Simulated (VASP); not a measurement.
# YSb: electron bands

YSb (space group Fm3̄m, No. 225); a = 6.189 Å. The bands below were computed with SCAN and spin–orbit coupling in VASP (6 × 6 × 6 k-points). Zero is the Fermi level.

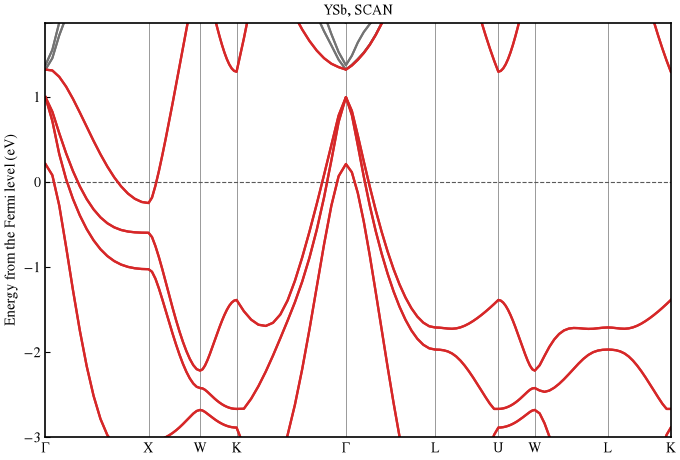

Four bands cross the Fermi level on these lines, each for both spins, so there is no gap. The lowest of them runs from −4.31 eV at L to 0.21 eV at Γ. Another, higher up, runs from −2.67 eV at K and U to 0.99 eV at Γ.

Cost of the run (VASP, SCF and bands, SCAN, spin-orbit, YSb, 2 atoms, k-mesh 6×6×6, cutoff 400 eV): 14 min of wall time on 2 MPI ranks of AMD EPYC 7R43 (Zen 3), shared host.
